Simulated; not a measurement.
# Magnetic order in a calculation of Li₂VSiO₅

Li₂VSiO₅ in the tetragonal space group P4/nmm. Collinear spins, PBEsol+U. Arrows show the moments; their direction in space is only a way to draw them. Other atoms are drawn small. Thin lines mark a cell that repeats in the calculation.

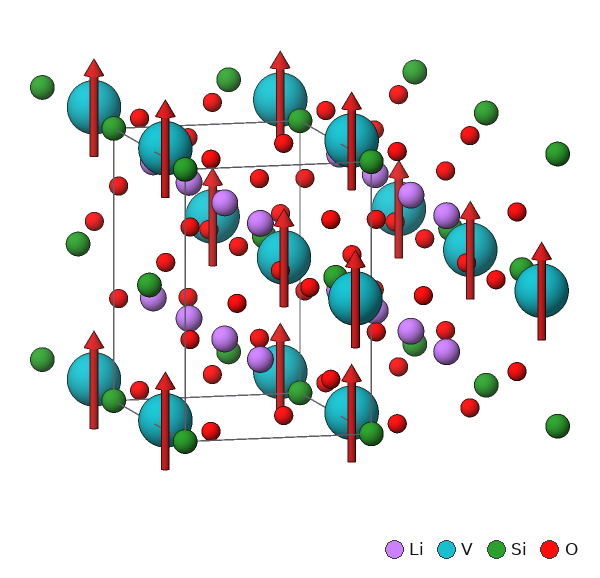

The V atoms carry 0.69 μB each, as the program attributes them to the atoms. All V moments point the same way: the order is ferromagnetic. One run doesn't tell whether another order has a lower energy.

Run time: 2.1 s on 1 × NVIDIA GB200 with 32 threads of Arm Neoverse V2, shared host (SCF, PBEsol+U, spin-polarised, Li2VSiO5, 18 atoms, k-mesh 4×4×6, cutoff 420 eV).
